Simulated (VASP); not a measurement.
# Infrared spectrum of InP from first principles

InP in the cubic space group F4̄3m, with a = 5.888 Å. The modes were computed with AM05 in VASP (10 × 10 × 10 k-points), at the computed lattice constants. Each line is drawn with a width of 8 cm⁻¹, chosen for the plot; the lines are those of transverse modes, and the longitudinal ones of polar modes lie higher.

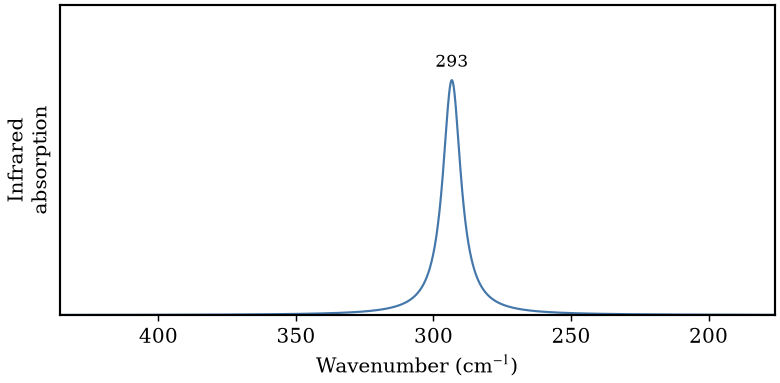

With two atoms in the primitive cell there are 3 optical modes. The two transverse ones lie at 293.3 cm⁻¹; the longitudinal one is lifted by its electric field.

Run time: 1.9 min on 8 MPI ranks of Intel Xeon 6975P-C (Granite Rapids), shared host (VASP, DFPT phonons and dielectric response, AM05, InP, 2 atoms, k-mesh 10×10×10, cutoff 450 eV).
